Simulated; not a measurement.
# Single-point calculation, with input and output: Si₃N₄

Si₃N₄ (14 atoms in the cell), computed with DFT PBE+D3(BJ), scalar-relativistic, plane waves, PAW, no spin polarisation.

The structure derives from an entry of the Crystallography Open Database. Figures and captions count atoms from 1; the log counts them from 0 in places.

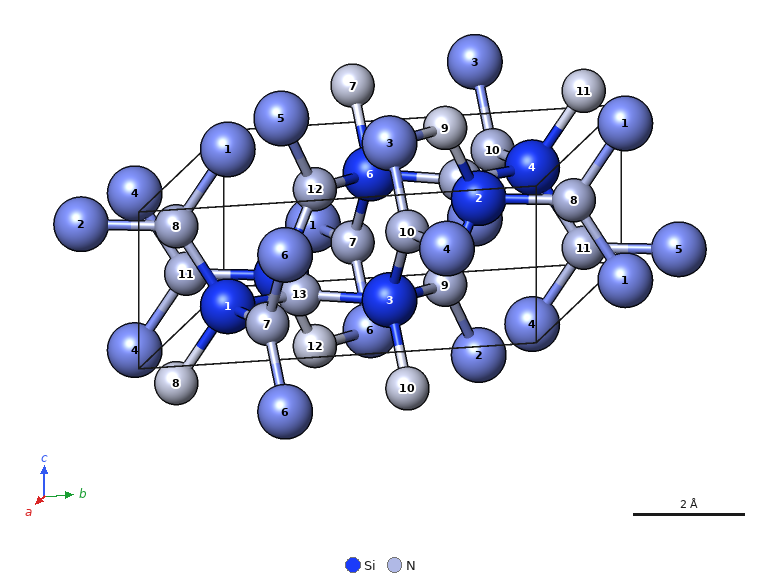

Figure 1. The structure as given in the input (ball-and-stick view of the cell of the calculation, seen slightly off an axis; neighbours outside the cell are drawn fainter; atoms are numbered from 1 in the order of the input). Near neighbours in the crystal (not all of them lie inside the picture): Si has 4 N at 1.73 to 1.74 Å; N has 3 Si at 1.73 to 1.74 Å.

Input:
```yaml
crystal:
  lattice:
    - [7.6014990877, 0.0, 0.0]
    - [-3.8007495438, 6.5830913168, 0.0]
    - [0.0, 0.0, 2.9061]
  atoms:
    - { symbol: Si, position: [0.76848, 0.17458, 0.25] }
    - { symbol: Si, position: [0.5939, 0.76848, 0.75] }
    - { symbol: Si, position: [0.82542, 0.5939, 0.25] }
    - { symbol: Si, position: [0.23152, 0.82542, 0.75] }
    - { symbol: Si, position: [0.4061, 0.23152, 0.25] }
    - { symbol: Si, position: [0.17458, 0.4061, 0.75] }
    - { symbol: "N", position: [0.03051, 0.3303, 0.2485] }
    - { symbol: "N", position: [0.70021, 0.03051, 0.7485] }
    - { symbol: "N", position: [0.6697, 0.70021, 0.2485] }
    - { symbol: "N", position: [0.96949, 0.6697, 0.7485] }
    - { symbol: "N", position: [0.29979, 0.96949, 0.2485] }
    - { symbol: "N", position: [0.3303, 0.29979, 0.7485] }
    - { symbol: "N", position: [0.6666666667, 0.3333333333, 0.2469] }
    - { symbol: "N", position: [0.3333333333, 0.6666666667, 0.7469] }
basis:
  ecutwfc: 420
kpoints:
  mp_grid: { grid: [3, 3, 6] }
hamiltonian:
  xc: pbe
  dispersion: d3bj
scf:
  occupations: { method: gaussian, width: 0.1 }
output:
  forces: true
  stress: true
  eigenvalues: true
```

Run on 4 threads of Intel Xeon @ 2.50GHz (Skylake/Cascade Lake), 64 GiB of memory available, shared host.

Launch command:
```bash
dft run input.yaml --threads 4 --pin off --max-ram 10240MiB --backend cpu --events-out ev --progress --plain --runs-dir out
```

Log:
```
Engine: dft, x86_64-unknown-linux-gnu
Pseudopotentials: kind: paw
Pseudopotential: Si, paw, valence charge 4, recommended cutoff 420 eV (normal), Si.paw
Pseudopotential: N, paw, valence charge 5, recommended cutoff 420 eV (normal), N.paw
Functional definition: PBE
  parameter kappa = 0.804
  parameter beta = 0.06672455060314922
  exchange = pbe_x(kappa = kappa, mu = beta*pi^2/3)
  correlation = pbe_c(beta = beta)
Crystal: 14 atoms, lattice volume = 145.425 Å³
Basis set: ecut = 420 eV, 2823 PW (Γ), exchange–correlation on 108×108×40 points (8 copies of the dense FFT grid, shifted against one another)
Bands: 46, of which v1, the nominal top of the filled ones, is band 32 counted from 1 (31 counted from 0)
Symmetry: 6 space group operations
Space group: P63 (ITA 173), of the structure as read, at distance tolerance 5.3e-5 Å
k-points: 12 of 54 (time reversal used)
Non-local potential: Si, projectors of the file, l = 0: 2, l = 1: 2, l = 2: 2
Non-local potential: N, projectors of the file, l = 0: 2, l = 1: 2, l = 2: 1
PAW form: soft (Blöchl's): semilocal exchange-correlation on the pseudo side does not see the compensation charge
PAW one-centre angular grid: Si, 110 points (default); XC on 64 Gauss nodes
PAW one-centre angular grid: N, 110 points (default); XC on 64 Gauss nodes
Initial density: superposition of atomic densities (neutral atoms: chi_scale 0, normalization atom), corrected by the library's trained network
Initial wavefunctions: pseudopotential atomic-orbital guess
Functional: x = pbe(κ = 0.804, μ = 0.2195149727645171), c = pbe(β = 0.06672455060314922)
SCF iter   1: F=—  HF=-6905.346382 eV  |F-HF|=—  |Δ(HF+E_count)|=         —  Δρ=1.51e-3  dr2=1.06e-3  ethr=1.77e-3  ⟨swp⟩=7.6  Hψ=2916  notcnv=0
preconditioner: auto → Resta (q_TF=auto, 2.379 Å⁻¹)  ε∞=3.9  [insulator: Δε(μ)=4.327 eV  Ē_g=14.360 eV  σ=0.100 eV  W_gap=1.00  n_scr=32 (ndim 8)  ℏωp=24.6 eV  f_vac=0.034  D(μ)=0.00/eV (n_scr^D=0)  ε∞_Penn≈3.9]
SCF iter   2: F=—  HF=-6905.348695 eV  |F-HF|=—  |Δ(HF+E_count)|=   2.31e-3  Δρ=8.47e-4  dr2=4.09e-4  ethr=1.66e-6  ⟨swp⟩=2.8  Hψ=1130  notcnv=0
SCF iter   3: F=—  HF=-6905.349513 eV  |F-HF|=—  |Δ(HF+E_count)|=   8.19e-4  Δρ=1.49e-4  dr2=2.65e-5  ethr=6.39e-7  ⟨swp⟩=2.0  Hψ=819  notcnv=0
automatic band count: iteration 3 solves 41 bands in place of 46: the levels show a gap, and the empty bands left out lie too high to hold charge; the band table lists the bands solved (type scf.n_extra_bands for more)
SCF iter   4: F=—  HF=-6905.349458 eV  |F-HF|=—  |Δ(HF+E_count)|=   5.56e-5  Δρ=6.04e-5  dr2=5.11e-6  ethr=4.14e-8  ⟨swp⟩=2.1  Hψ=769  notcnv=0
SCF iter   5: F=—  HF=-6905.349462 eV  |F-HF|=—  |Δ(HF+E_count)|=   4.34e-6  Δρ=2.93e-5  dr2=1.39e-6  ethr=7.98e-9  ⟨swp⟩=2.5  Hψ=791  notcnv=0
SCF iter   6: F=-6905.349463 eV  HF=-6905.349463 eV  |F-HF|=1.23e-7  |Δ(HF+E_count)|=   1.14e-6  Δρ=5.66e-6  dr2=7.11e-8  ethr=1.56e-10  ⟨swp⟩=8.0  Hψ=2563  notcnv=0
SCF 1 converged in 6 iterations: F = -6905.349463 eV  dr2 = 7.11e-8
  greatest PAW one-centre occupation: 0.792 electrons in one spin orbital (limit 2), on the N atom at site 13 (counted from 0), in its partial waves of l = 0
```

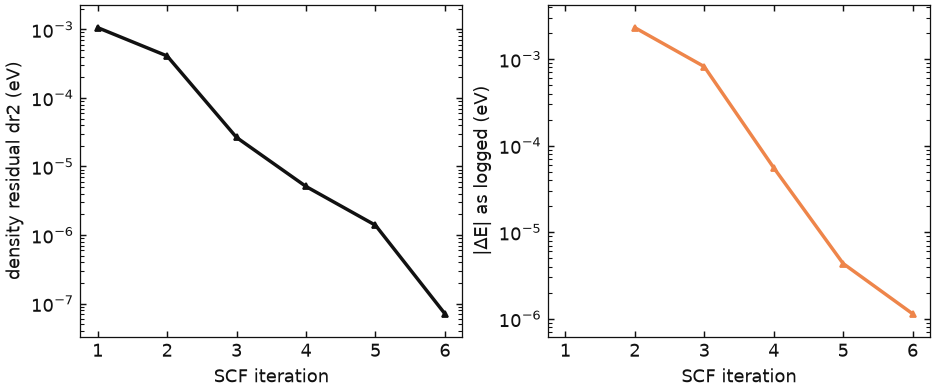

Figure 2. Convergence of the self-consistent field: density residual dr2 and size of the energy change against the SCF iteration. The residual falls at every step.

```
SCF converged after 6 iterations
Free energy (F): -6905.349463 eV
Harris-Foulkes:  -6905.349463 eV  (|F-HF|=1.23e-7)
Internal energy: -6905.349463 eV  (E = F + TS)
E sigma→0 (E₀):  -6905.349463 eV
Fermi energy:    10.475000 eV
--- Per-component energies (eV) ---
  E_band       = 64.444383
  E_kinetic    = 1355.264967
  E_local      = -2152.714731  (includes V_loc(G=0)·N_el)
  E_nonlocal   = 510.454039
  E_hartree    = 719.736431
  E_xc         = -828.042284
  E_vxc        = -913.459964  (∫ρ·V_xc dr)
  E_paw        = -4100.919236  (= ΣΔE_a)
  E_vpaw       = -174.565058  (= ΣTr[D̂ρ^β])
  E_aug_tail   = 0.000832  (compensation charges beyond the density's cutoff)
  E_ewald      = -2405.524274
  E_disp       = -3.605206  (pairwise vdW)
  E_smearing   = -0.000000  (= −TS)
  E_closure    = -0.000000  (closes the sum)
  Σ components = -6905.349463   (vs F -6905.349463, Δ=0.00e0)
--- Forces (eV/Å), atoms counted from 1 ---
  atom   1  Si    -0.03622786     0.00397508    -0.12246286
  atom   2  Si    -0.02155644    -0.02938671    -0.12246286
  atom   3  Si     0.01467141    -0.03336178    -0.12246286
  atom   4  Si     0.03622786    -0.00397508    -0.12246286
  atom   5  Si     0.02155644     0.02938671    -0.12246286
  atom   6  Si    -0.01467141     0.03336178    -0.12246286
  atom   7  N     -0.01931402    -0.03290382     0.10632069
  atom   8  N      0.01883854    -0.03317834     0.10632069
  atom   9  N      0.03815256    -0.00027452     0.10632069
  atom  10  N      0.01931402     0.03290382     0.10632069
  atom  11  N     -0.01883854     0.03317834     0.10632069
  atom  12  N     -0.03815256     0.00027452     0.10632069
  atom  13  N     -0.00000000     0.00000000     0.04842434
  atom  14  N      0.00000000    -0.00000000     0.04842434
  max |Σ_I F_I| component: 4.38e-6 eV/Å
--- Stress (GPa, compression-positive) ---
        1.676703       0.000001       0.000000
       -0.000001       1.676703       0.000000
        0.000000       0.000000       1.719662
  P = ⅓ Tr σ = 1.6910 GPa (16.910 kbar)
--- Band table (eV; the first three rows and the last of 12) ---
  k-point 0: bands = ["-9.9304", "-8.4653", "-8.4653", "-7.8254", "-7.6931", "-7.6931", "-6.4349", "-6.1290", "0.2214", "0.2214", "0.3045", "0.9542", "0.9542", "2.4716", "2.4716", "3.3296", "3.7216", "4.2543", "4.2543", "4.4086", "4.4086", "4.9747", "4.9747", "5.0176", "5.5150", "6.7611", "6.7611", "7.0185", "7.0185", "7.8438", "7.9094", "8.1092", "12.6364", "13.0566", "13.2110", "13.2110", "13.5334", "13.5334", "14.2733", "15.8268", "16.3522"]
  k-point 1: bands = ["-9.5986", "-8.1692", "-8.1684", "-7.5975", "-7.4410", "-7.4399", "-6.3093", "-6.0926", "0.2175", "0.2270", "0.5147", "0.9672", "0.9731", "2.4952", "2.5507", "2.5603", "3.2692", "3.3691", "3.3827", "3.5096", "3.5118", "4.5095", "4.7276", "4.8773", "4.9037", "6.6874", "6.6881", "6.8566", "7.0406", "7.0455", "7.1648", "8.3120", "14.0554", "14.2901", "14.2955", "14.4867", "14.5648", "14.5740", "14.8113", "15.8965", "15.9667"]
  k-point 2: bands = ["-8.6787", "-7.4034", "-7.4014", "-7.1080", "-6.8711", "-6.8685", "-6.2013", "-6.0924", "-0.4786", "-0.4614", "0.0964", "0.1123", "0.8888", "1.0838", "2.0395", "2.5863", "2.6110", "2.7522", "2.7590", "2.9282", "3.3727", "3.3815", "4.6408", "4.6555", "4.9207", "5.4775", "6.4511", "6.5967", "6.5979", "6.8632", "6.8678", "7.9754", "13.3842", "13.3890", "14.2874", "14.2952", "15.3587", "15.7132", "15.7687", "16.1524", "16.1537"]
  k-point 11: bands = ["-7.3944", "-7.3944", "-6.8070", "-6.8070", "-6.7873", "-6.7873", "-6.1192", "-6.1192", "-0.8422", "-0.8422", "-0.2143", "-0.2143", "0.0246", "0.0246", "1.8013", "1.8013", "2.1077", "2.1077", "3.4683", "3.4683", "3.7107", "3.7107", "3.9505", "3.9505", "5.5684", "5.5684", "6.3962", "6.3962", "6.8993", "6.8993", "7.1907", "7.1907", "13.3513", "13.3513", "14.1644", "14.1644", "14.4941", "14.4941", "14.7186", "14.7186", "14.9416"]
```

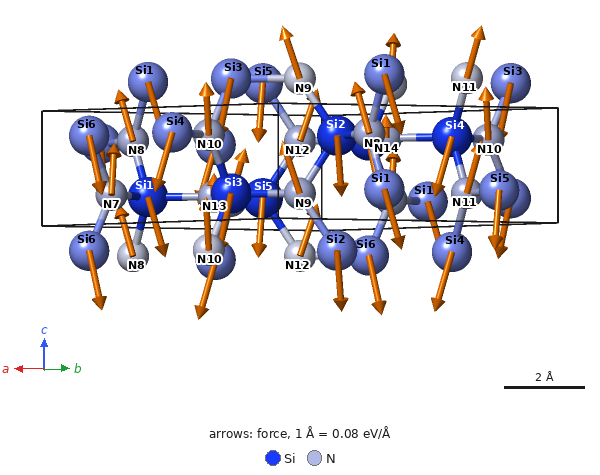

Figure 3. Forces on the atoms as orange arrows (ball-and-stick view of the cell of the calculation, seen at an oblique angle; neighbours outside the cell are drawn fainter; atoms are numbered from 1 in the order of the input). The largest act on all 6 Si atoms (0.13 eV/Å); N7, N8, N9, N10, N11, N12 (0.11 eV/Å); N13, N14 (0.05 eV/Å). The geometry is not a stationary point of this energy.

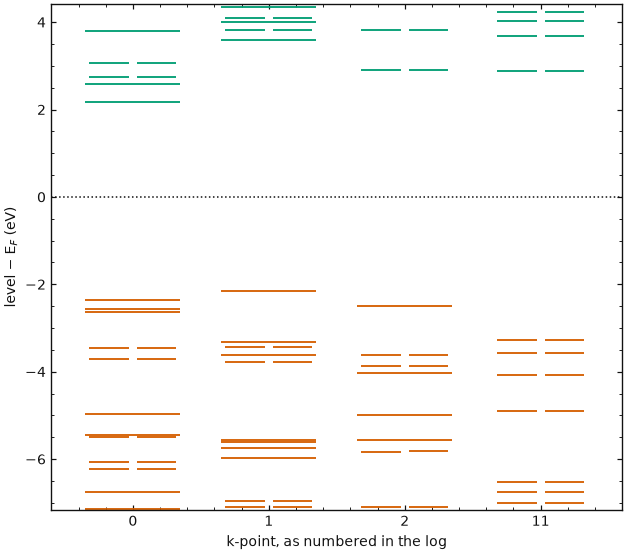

Figure 4. Kohn–Sham levels near the Fermi level (dotted) at the few k-points that the log prints; levels within 0.02 eV of each other stand side by side. Among these points the highest filled and lowest empty levels are 4.32 eV apart, which is the gap on the mesh.

Results in brief:

- outcome: converged
- space group (tolerance 0.01 Å): P6₃ (173)
- electrons treated: 64
- free energy: −6905.3495 eV
- Fermi energy: 10.475 eV
- gap on the k-point mesh: 4.32 eV
- pressure: 1.69 GPa
- largest force (length of the vector): 0.128 eV/Å
- wall time: 2.2 s (CPU time 7.7 s)
- peak memory: 0.5 GiB
